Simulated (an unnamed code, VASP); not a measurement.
**SnGeP2: VASP beside the unnamed code**

Aim: how closely do two programs agree when they are given the same cell, functional and k mesh? The cell is invented: As first built, before any earlier steps moved the atoms: it takes the GeP structure with some of its atoms replaced by other elements, volume scaled by an estimate. It may not be a known or stable phase. The cell is a member of a volume series, scaled by 0.94 from a relaxed one, so a pressure remains.

Program: the unnamed code. Level of theory: plane waves, with VASP 6.6.1 beside it; single point at PBE with D3(BJ). Results are calculated unless marked as measured.

## Step 1: The starting structure

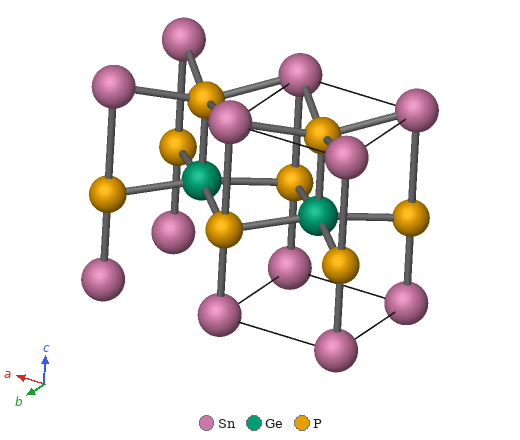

The starting structure, seen from a free direction (tin pink, germanium teal, phosphorus orange). 2×1×1 cells are drawn. Some periodic images of atoms are drawn too.

## Step 2: VASP: single point, PBE with D3(BJ)

With cell and atoms fixed, the geometry can't cause a difference; cores, projectors, grids and the points listed under the comparison can.

Lines of VASP's logs that name or quote its potential files are left out.

The input, INCAR:

```
SYSTEM = SnGeP2
PREC = Accurate
ENCUT = 410
EDIFF = 1E-06
NELM = 100
ISMEAR = -1
SIGMA = 0.05
LREAL = .FALSE.
ALGO = Normal
GGA = PE
IVDW = 12
NBANDS = 25
LORBIT = 11
LWAVE = .FALSE.
LCHARG = .FALSE.
KPAR = 2
ISIF = 2
```

The input, POSCAR:

```
SnGeP2
1.0
    3.6079223425      0.0000000000      0.0000000000
    0.0000000000      3.6079223425      0.0000000000
    0.0000000000      0.0000000000      5.6683539067
Sn Ge P
1 1 2
Direct
    0.0000000000      0.0000000000      0.0069463039
    0.5000000000      0.5000000000      0.4907288576
    0.5000000000      0.5000000000      0.9069870136
    0.0000000000      0.0000000000      0.4493398248
```

The input, KPOINTS:

```
Automatic mesh
0
Gamma
7 7 5
0 0 0
```

Potentials, in the order of the species: Sn_d, Ge_d and P (PBE family, release 64).

Started as:

```sh
$ mpirun -np 2 vasp_std
```

Numbers of over 12 decimals in the logs are rounded to 6 here.

Log:

```text
[banner, memory and clock lines left out]
running    2 mpi-ranks, on    1 nodes
 distrk:  each k-point on    1 cores,    2 groups
 distr:  one band on    1 cores,    1 groups

 POSCAR found type information on POSCAR SnGeP
 POSCAR found :  3 types and       4 ions
 LDA part: xc-table for (Slater+PW92), standard interpolation
 POSCAR, INCAR and KPOINTS ok, starting setup
 FFT: planning ... GRIDC
 FFT: planning ... GRID_SOFT
 FFT: planning ... GRID
 WAVECAR not read
 entering main loop
       N       E                     dE             d eps       ncg     rms          rms(c)
DAV:   1     0.277437552566E+03    0.27744E+03   -0.16365E+04  1673   0.254E+03
DAV:   2     0.213033496245E+02   -0.25613E+03   -0.24942E+03  1548   0.560E+02
DAV:   3    -0.174845314656E+02   -0.38788E+02   -0.38203E+02  1832   0.157E+02
DAV:   4    -0.190048716578E+02   -0.15203E+01   -0.15028E+01  1855   0.343E+01
DAV:   5    -0.190458872459E+02   -0.41016E-01   -0.41006E-01  2174   0.565E+00    0.656E+00
DAV:   6    -0.187372772993E+02    0.30861E+00   -0.67906E-01  2008   0.659E+00    0.401E+00
DAV:   7    -0.187119311927E+02    0.25346E-01   -0.23630E-01  2136   0.253E+00    0.130E+00
DAV:   8    -0.187089219882E+02    0.30092E-02   -0.25852E-02  1851   0.142E+00    0.278E-01
DAV:   9    -0.187091317909E+02   -0.20980E-03   -0.16871E-03  2093   0.309E-01    0.101E-01
DAV:  10    -0.187091464656E+02   -0.14675E-04   -0.20174E-04  2053   0.134E-01    0.437E-02
DAV:  11    -0.187091698567E+02   -0.23391E-04   -0.40784E-05  1644   0.445E-02    0.750E-03
DAV:  12    -0.187091704371E+02   -0.58031E-06   -0.29993E-06  1706   0.165E-02
   1 F= -.20399519E+02 E0= -.20396857E+02  d E =-.532353E-02
```

Parts of OUTCAR (step 2):

```text
ion  position               nearest neighbor table
   1  0.000  0.000  0.007-   4 2.51   3 2.61   3 2.61   3 2.61   3 2.61   4 3.16
   2  0.500  0.500  0.491-   3 2.36   4 2.56   4 2.56   4 2.56   4 2.56
   3  0.500  0.500  0.907-   2 2.36   1 2.61   1 2.61   1 2.61   1 2.61
   4  0.000  0.000  0.449-   1 2.51   2 2.56   2 2.56   2 2.56   2 2.56   1 3.16

  LATTYP: Found a simple tetragonal cell.
 ALAT       =     3.6079223425
 C/A-ratio  =     1.5710853418

 Subroutine GETGRP returns: Found  8 space group operations
 (whereof  8 operations were pure point group operations)

The static configuration has the point symmetry C_4v.

 Found     30 irreducible k-points:

   k-points           NKPTS =     30   k-points in BZ     NKDIM =     30   number of bands    NBANDS=     25

   dimension x,y,z NGX =    24 NGY =   24 NGZ =   40
   dimension x,y,z NGXF=    48 NGYF=   48 NGZF=   80

   ENCUT  =  410.0 eV  30.13 Ry    5.49 a.u.   5.96  5.96  9.36*2*pi/ulx,y,z

   NELECT =      38.0000    total number of electrons

 k-points in reciprocal lattice and weights: Automatic mesh
   0.00000000  0.00000000  0.00000000       0.004
   0.14285714  0.00000000  0.00000000       0.016
   0.28571429  0.00000000  0.00000000       0.016
   0.42857143  0.00000000  0.00000000       0.016
   0.14285714  0.14285714  0.00000000       0.016
   0.28571429  0.14285714  0.00000000       0.033
   0.42857143  0.14285714  0.00000000       0.033
   0.28571429  0.28571429  0.00000000       0.016
   0.42857143  0.28571429  0.00000000       0.033
[...]
0.42857143  0.28571429  0.40000000       0.065
   0.42857143  0.42857143  0.40000000       0.033

 average (electrostatic) potential at core
       1 -98.8805       2 -70.8497       3 -80.4404       4 -80.3832

 E-fermi :   8.5267

 k-point     1 :       0.0000    0.0000    0.0000
  band No.  band energies     occupation
    ...
     16       4.9282      2.00000
     17       7.0252      2.00000
     18       7.0252      2.00000
     19       7.5247      2.00000
     20       7.6979      2.00000
     21      11.0142      0.00000
     22      12.5982      0.00000
     23      13.3168      0.00000
     24      13.3168      0.00000
     25      13.7678      0.00000

 k-point     2 :       0.1429    0.0000    0.0000
  band No.  band energies     occupation
    ...
     15       4.9572      2.00000
     16       5.1667      2.00000
     17       6.5304      2.00000
     18       7.1555      2.00000
     19       7.2380      2.00000
     20       9.2777      0.00000
     21      11.9196      0.00000
     22      12.3663      0.00000
     23      12.8481      0.00000
     24      13.4578      0.00000
    ...

 k-point     3 :       0.2857    0.0000    0.0000
  band No.  band energies     occupation
    ...
     15       2.8326      2.00000
     16       5.8156      2.00000
     17       5.8613      2.00000
     18       7.7841      2.00000
     19       7.9075      1.99999
     20      10.6077      0.00000
     21      11.2815      0.00000
     22      11.9201      0.00000
     23      13.0376      0.00000
     24      13.4588      0.00000
    ...

 Edisp (eV)   -1.69035

  Total       2.89363     2.89363     2.63142     0.00000     0.00000     0.00000
  in kB      62.83210    62.83210    57.13866     0.00000     0.00000     0.00000
  external pressure =       60.93 kB  Pullay stress =        0.00 kB

  energy-cutoff  :      410.00
  volume of cell :       73.79
      direct lattice vectors                 reciprocal lattice vectors
     3.607922343  0.000000000  0.000000000     0.277167828  0.000000000  0.000000000
     0.000000000  3.607922343  0.000000000     0.000000000  0.277167828  0.000000000
     0.000000000  0.000000000  5.668353907     0.000000000  0.000000000  0.176418060

 POSITION                                       TOTAL-FORCE (eV/Angst)
 -----------------------------------------------------------------------------------
      0.00000      0.00000      0.03937         0.000000     -0.000000     -0.115585
      1.80396      1.80396      2.78162         0.000000     -0.000000     -0.209073
      1.80396      1.80396      5.14112         0.000000      0.000000      0.131820
      0.00000      0.00000      2.54702         0.000000     -0.000000      0.192838
 -----------------------------------------------------------------------------------
    total drift:                                0.000000     -0.000000     -0.000308

  FREE ENERGIE OF THE ION-ELECTRON SYSTEM (eV)
  ---------------------------------------------------
  free  energy   TOTEN  =       -20.3995190065 eV

  energy  without entropy=      -20.3941954786  energy(sigma->0) =      -20.39685724

 total charge
# of ion       s       p       d       tot
------------------------------------------
    1        1.171   1.134  10.078  12.383
    2        1.199   1.048  10.065  12.313
    3        1.058   1.472   0.000   2.530
    4        1.072   1.398   0.000   2.471
--------------------------------------------------
tot          4.501   5.052  20.144  29.697

[... 3 further parts left out ...]
```

The run ends at a pressure of 6.09 GPa, with forces up to 0.21 eV/Å.

## Step 3: unnamed code: single point, PBE with D3(BJ)

The unnamed code runs on its default PAW (the set named soft_2) files.

The same cell, functional, mesh and smearing now go to the unnamed code, which takes its cutoff from its data sets.

The input, input.yaml:

```yaml
crystal:
  lattice:
    - [3.6079223425, 0.0, 0.0]
    - [0.0, 3.6079223425, 0.0]
    - [0.0, 0.0, 5.6683539067]
  atoms:
    - { symbol: Sn, position: [0.0, 0.0, 0.0069463039] }
    - { symbol: Ge, position: [0.5, 0.5, 0.4907288576] }
    - { symbol: P, position: [0.5, 0.5, 0.9069870136] }
    - { symbol: P, position: [0.0, 0.0, 0.4493398248] }
hamiltonian:
  xc: pbe
  pseudopotentials: { kind: paw }
  dispersion: d3bj
kpoints:
  mp_grid: { grid: [7, 7, 5] }
scf:
  occupations: { method: fermi_dirac, width: 0.05 }
  n_extra_bands: 5
output:
  forces: true
  stress: true
  eigenvalues: true
```

Started as:

```sh
$ dft run input.yaml --threads 2 --pin off --max-ram 4608MiB --backend cpu --events-out ev --progress --plain --runs-dir out
```

Log:

```text
scf.n_extra_bands = 5 over 19 filled bands (N_el = 38.0): the run solves 24 bands
Engine: dft, aarch64-unknown-linux-gnu
Pseudopotentials: kind: paw
Pseudopotential: Sn, paw, valence charge 14, recommended cutoff 420 eV (normal), Sn.paw
Pseudopotential: Ge, paw, valence charge 14, recommended cutoff 420 eV (normal), Ge.paw
Pseudopotential: P, paw, valence charge 5, recommended cutoff 420 eV (normal), P.paw
Functional definition: PBE
  parameter kappa = 0.804
  parameter beta = 0.066725
  exchange = pbe_x(kappa = kappa, mu = beta*pi^2/3)
  correlation = pbe_c(beta = beta)
Crystal: 4 atoms, lattice volume = 73.786 Å³
Basis set: ecut = 420 eV, 1451 PW (Γ), exchange–correlation on 50×50×80 points (8 copies of the dense FFT grid, shifted against one another)
Bands: 24, of which v1, the nominal top of the filled ones, is band 19 counted from 1 (18 counted from 0)
Symmetry: 8 space group operations
Space group: P4mm (ITA 99), of the structure as read, at distance tolerance 4.2e-5 Å
k-points: 30 of 245 (time reversal used)
Non-local potential: Sn, projectors of the file, l = 0: 2, l = 1: 2, l = 2: 2, l = 3: 2
Non-local potential: Ge, projectors of the file, l = 0: 2, l = 1: 2, l = 2: 3, l = 3: 1
Non-local potential: P, projectors of the file, l = 0: 2, l = 1: 2, l = 2: 2
PAW form: soft (Blöchl's): semilocal exchange-correlation on the pseudo side does not see the compensation charge
PAW one-centre angular grid: Sn, 590 points (default); XC on 64 Gauss nodes
PAW one-centre angular grid: Ge, 590 points (default); XC on 64 Gauss nodes
PAW one-centre angular grid: P, 110 points (default); XC on 64 Gauss nodes
Initial density: superposition of atomic densities (neutral atoms: chi_scale 0, normalization atom), corrected by the library's trained network
Initial wavefunctions: pseudopotential atomic-orbital guess
Functional: x = pbe(κ = 0.804, μ = 0.219515), c = pbe(β = 0.066725)
SCF iter   1: F=—  HF=-11831.863006 eV  |F-HF|=—  |Δ(HF+E_count)|=         —  Δρ=1.55e-3  dr2=2.86e-3  ethr=1.77e-3  ⟨swp⟩=6.9  Hψ=3690  notcnv=0
preconditioner: auto → none  [insulator: Δε(μ)=0.181 eV  Ē_g=18.106 eV  σ=0.050 eV  W_gap=0.63  n_scr=16 (ndim 8)  ℏωp=26.6 eV  f_vac=0.000  D(μ)=0.62/eV (n_scr^D=2)  ε∞_Penn≈3.2]
SCF iter   2: F=—  HF=-11831.860740 eV  |F-HF|=—  |Δ(HF+E_count)|=   2.27e-3  Δρ=8.39e-4  dr2=3.39e-4  ethr=7.53e-6  ⟨swp⟩=2.5  Hψ=1449  notcnv=0  defer=1
SCF iter   3: F=—  HF=-11831.860777 eV  |F-HF|=—  |Δ(HF+E_count)|=   3.75e-5  Δρ=3.65e-4  dr2=9.11e-5  ethr=8.93e-7  ⟨swp⟩=2.1  Hψ=1284  notcnv=0  defer=1
SCF iter   4: F=—  HF=-11831.860769 eV  |F-HF|=—  |Δ(HF+E_count)|=   8.10e-6  Δρ=1.48e-4  dr2=3.84e-5  ethr=2.40e-7  ⟨swp⟩=2.0  Hψ=1153  notcnv=0  defer=1
SCF iter   5: F=—  HF=-11831.860765 eV  |F-HF|=—  |Δ(HF+E_count)|=   4.15e-6  Δρ=5.65e-5  dr2=1.31e-6  ethr=1.01e-7  ⟨swp⟩=2.4  Hψ=1063  notcnv=0  defer=1
SCF iter   6: F=-11831.860766 eV  HF=-11831.860766 eV  |F-HF|=6.72e-8  |Δ(HF+E_count)|=   1.17e-6  Δρ=1.22e-5  dr2=4.23e-8  ethr=2.63e-10  ⟨swp⟩=6.3  Hψ=3746  notcnv=0
SCF 1 converged in 6 iterations: F = -11831.860766 eV  dr2 = 4.23e-8
  greatest PAW one-centre occupation: 0.998 electrons in one spin orbital (limit 2), on the Ge atom at site 1 (counted from 0), in its partial waves of l = 2
SCF converged after 6 iterations
Free energy (F): -11831.860766 eV
Harris-Foulkes:  -11831.860766 eV  (|F-HF|=6.72e-8)
Internal energy: -11831.855444 eV  (E = F + TS)
E sigma→0 (E₀):  -11831.858105 eV
Entropy (-TS):   -0.005322 eV (-1.331 meV/atom)
Fermi energy:    11.183863 eV
--- Per-component energies (eV) ---
  E_band       = -148.021512
  E_kinetic    = 443.592920
  E_local      = -3302.088081  (includes V_loc(G=0)·N_el)
  E_nonlocal   = 453.791273
  E_hartree    = 1612.676613
  E_xc         = -583.215534
  E_vxc        = -285.263383  (∫ρ·V_xc dr)
  E_paw        = -7295.482606  (= ΣΔE_a)
  E_vpaw       = -683.404035  (= ΣTr[D̂ρ^β])
  E_aug_tail   = 0.000321  (compensation charges beyond the density's cutoff)
  E_ewald      = -3159.439591
  E_disp       = -1.690760  (pairwise vdW)
  E_smearing   = -0.005322  (= −TS)
  E_closure    = 0.000000  (closes the sum)
  Σ components = -11831.860766   (vs F -11831.860766, Δ=0.00e0)
--- Forces (eV/Å), atoms counted from 1 ---
  atom   1  Sn    -0.00000000    -0.00000000    -0.12380788
  atom   2  Ge    -0.00000000     0.00000000    -0.21465945
  atom   3  P      0.00000000     0.00000000     0.13781390
  atom   4  P      0.00000000     0.00000000     0.20071058
  max |Σ_I F_I| component: 5.72e-5 eV/Å
--- Stress (GPa, compression-positive) ---
        6.449988       0.000000       0.000000
        0.000000       6.449988       0.000000
        0.000000       0.000000       5.952625
  P = ⅓ Tr σ = 6.2842 GPa (62.842 kbar)
--- Band table (eV; the first three rows and the last of 30) ---
  k-point 0: bands = [... 15 lower, 7.5851, 9.6825, 9.6825, 10.1777, 10.3585, 13.6639, 15.2530, 15.9621, ... 1 higher]
  k-point 1: bands = [... 15 lower, 7.7286, 8.8282, 9.4035, 9.4035, 11.5989, 13.8149, 14.0260, 15.9023, ... 1 higher]
  k-point 2: bands = [... 15 lower, 8.1220, 8.6594, 8.8134, 8.8134, 10.6469, 14.2439, 14.7703, 15.0615, ... 1 higher]
  k-point 29: bands = [... 15 lower, 5.7145, 5.8543, 6.5533, 9.8317, 10.6308, 13.8978, 14.3680, 14.9994, ... 1 higher]
```

The job ended after 2.4 s (2 threads of Arm Neoverse V2, shared host; peak memory 0.32 GiB; 4.7 s of CPU time).

In the SCF lines HF is the Harris–Foulkes energy and dr2 the Hartree energy of the density residual, in eV; the loop may stop once dr2 is under the threshold and the program's other checks hold. Hψ counts applications of the Hamiltonian.

The run ends at a pressure of 6.28 GPa, with forces up to 0.21 eV/Å.

## Step 4: Side by side

Known differences besides the PAW data sets themselves: the cutoff is 420 eV in the unnamed code and 410 eV in VASP; VASP leaves aspherical gradient terms in its spheres out (LASPH is not set), the unnamed code keeps them. Total energies have different zeros and are not compared.

The two programs side by side:

| quantity | unnamed code | VASP | difference |
| --- | --- | --- | --- |
| pressure (GPa) | 6.28 | 6.09 | +0.19 |

Forces (eV/Å; atoms numbered as in POSCAR):

| atom | unnamed code x, y, z | VASP x, y, z |
| --- | --- | --- |
| Sn1 | 0.000, 0.000, -0.124 | 0.000, 0.000, -0.116 |
| Ge2 | 0.000, 0.000, -0.215 | 0.000, 0.000, -0.209 |
| P3 | 0.000, 0.000, 0.138 | 0.000, 0.000, 0.132 |
| P4 | 0.000, 0.000, 0.201 | 0.000, 0.000, 0.193 |

The forces differ by 4.0 meV/Å r.m.s., which is 4.2 % of the r.m.s. force of 0.10 eV/Å (both taken over all components). The unnamed code's pressure holds a Pulay correction of 0.05 GPa; VASP's holds none.

## Step 5: unnamed code: single point, PBE with D3(BJ)

A single point gives forces, pressure and levels at one fixed geometry, so differences don't come from the geometry; what else differs is listed under the comparison. The cell compared in this pair holds 75.36 Å³, against 73.79 Å³ for the pair before.

The cell is a member of a volume series, scaled by 0.96 from a relaxed one, so a pressure remains.

input.yaml: that of step 3 with these lines changed.

```diff
@@ -2,5 +2,5 @@
   lattice:
-    - [3.6079223425, 0.0, 0.0]
-    - [0.0, 3.6079223425, 0.0]
-    - [0.0, 0.0, 5.6683539067]
+    - [3.6333310834, 0.0, 0.0]
+    - [0.0, 3.6333310834, 0.0]
+    - [0.0, 0.0, 5.7082732072]
   atoms:
```

Log:

```text
[...]
Crystal: 4 atoms, lattice volume = 75.355 Å³
Basis set: ecut = 420 eV, 1483 PW (Γ), exchange–correlation on 50×50×80 points (8 copies of the dense FFT grid, shifted against one another)
Bands: 24, of which v1, the nominal top of the filled ones, is band 19 counted from 1 (18 counted from 0)
Symmetry: 8 space group operations
[...]
k-points: 30 of 245 (time reversal used)
[...]
k-point 0: bands = [... 15 lower, 7.3349, 9.3793, 9.3793, 9.7941, 9.9141, 13.4090, 14.8748, 15.6132, ... 1 higher]
  k-point 1: bands = [... 15 lower, 7.4752, 8.4501, 9.1086, 9.1086, 11.1745, 13.5584, 13.6629, 15.6164, ... 1 higher]
  k-point 2: bands = [... 15 lower, 7.8592, 8.3312, 8.5346, 8.5346, 10.3044, 13.9836, 14.3242, 14.7862, ... 1 higher]
  k-point 29: bands = [... 15 lower, 5.5098, 5.6244, 6.3106, 9.5163, 10.2923, 13.5416, 13.9974, 14.6940, ... 1 higher]
[key lines of the parts left out:]
SCF converged after 6 iterations
Free energy (F): -11831.910985 eV
Fermi energy:    10.834834 eV
P = ⅓ Tr σ = 4.0100 GPa (40.100 kbar)
```

The job ended after 2.4 s (2 threads; peak memory 0.32 GiB).

Between step 4 and this run (cell volume +2.1 %) the value for the pressure moves from 6.28 GPa to 4.01 GPa (-36 %).

## Step 6: VASP: single point, PBE with D3(BJ)

The same cell, functional, mesh and smearing now go to VASP, with its own data sets and cutoff.

INCAR is that of step 2.

The input, POSCAR:

```
SnGeP2
1.0
    3.6333310834      0.0000000000      0.0000000000
    0.0000000000      3.6333310834      0.0000000000
    0.0000000000      0.0000000000      5.7082732072
Sn Ge P
1 1 2
Direct
    0.0000000000      0.0000000000      0.0069463039
    0.5000000000      0.5000000000      0.4907288576
    0.5000000000      0.5000000000      0.9069870136
    0.0000000000      0.0000000000      0.4493398248
```

KPOINTS is that of step 2.

Started as:

```sh
$ mpirun -np 2 vasp_std
```

Log:

```text
[... set-up lines as in an earlier step ...]
 entering main loop
       N       E                     dE             d eps       ncg     rms          rms(c)
DAV:   1     0.279065161592E+03    0.27907E+03   -0.16365E+04  1734   0.254E+03
DAV:   2     0.224781784813E+02   -0.25659E+03   -0.24995E+03  1540   0.560E+02
DAV:   3    -0.175055474210E+02   -0.39984E+02   -0.39554E+02  1859   0.159E+02
DAV:   4    -0.190804729320E+02   -0.15749E+01   -0.15724E+01  1796   0.347E+01
[...]
DAV:  10    -0.187948175859E+02   -0.17118E-04   -0.19882E-04  2003   0.134E-01    0.431E-02
DAV:  11    -0.187948431171E+02   -0.25531E-04   -0.44581E-05  1642   0.459E-02    0.802E-03
DAV:  12    -0.187948435856E+02   -0.46845E-06   -0.30199E-06  1710   0.162E-02
   1 F= -.20449279E+02 E0= -.20446500E+02  d E =-.555685E-02
```

From OUTCAR (step 6):

```text
 Edisp (eV)   -1.65444

  Total       1.85311     1.85311     1.68897     0.00000     0.00000     0.00000
  in kB      39.40018    39.40018    35.91020     0.00000     0.00000     0.00000
  external pressure =       38.24 kB  Pullay stress =        0.00 kB

 POSITION                                       TOTAL-FORCE (eV/Angst)
 -----------------------------------------------------------------------------------
      0.00000      0.00000      0.03965         0.000000      0.000000     -0.074546
      1.81667      1.81667      2.80121        -0.000000     -0.000000     -0.132431
      1.81667      1.81667      5.17733         0.000000      0.000000      0.085882
      0.00000      0.00000      2.56495         0.000000      0.000000      0.121095
 -----------------------------------------------------------------------------------
    total drift:                                0.000000     -0.000000     -0.000027

  FREE ENERGIE OF THE ION-ELECTRON SYSTEM (eV)
  ---------------------------------------------------
  free  energy   TOTEN  =       -20.4492787126 eV

  energy  without entropy=      -20.4437218580  energy(sigma->0) =      -20.44650029

[... 1 part as in an earlier step ...]

[... 2 further parts left out ...]
[key lines of the parts left out:]
E-fermi :   8.2319
```

The run ends at a pressure of 3.82 GPa, with forces up to 0.13 eV/Å.

## Step 7: Differences

Compared:

| quantity | unnamed code | VASP | difference |
| --- | --- | --- | --- |
| pressure (GPa) | 4.01 | 3.82 | +0.19 |

Forces (eV/Å; atoms numbered as in POSCAR):

| atom | unnamed code x, y, z | VASP x, y, z |
| --- | --- | --- |
| Sn1 | 0.000, 0.000, -0.082 | 0.000, 0.000, -0.075 |
| Ge2 | 0.000, 0.000, -0.138 | 0.000, 0.000, -0.132 |
| P3 | 0.000, 0.000, 0.091 | 0.000, 0.000, 0.086 |
| P4 | 0.000, 0.000, 0.128 | 0.000, 0.000, 0.121 |

The forces differ by 3.7 meV/Å r.m.s., which is 6.0 % of the r.m.s. force of 0.06 eV/Å (both taken over all components). The unnamed code's pressure holds a Pulay correction of 0.05 GPa; VASP's holds none.

(Continued in part 2 of 2.)

[Lines on the potential files, build, host, timing and source positions are cut from VASP's logs without a mark.]

[Logs are printed without paths, hosts, clocks, repeated set-up lines and the standing remarks that a program may print on its own settings, such as how far it seeks lower states.]

[Hosts, paths, dates, database ids (printed as entryN), source tags and the programs' standing remarks are cut or masked in the printed files.]
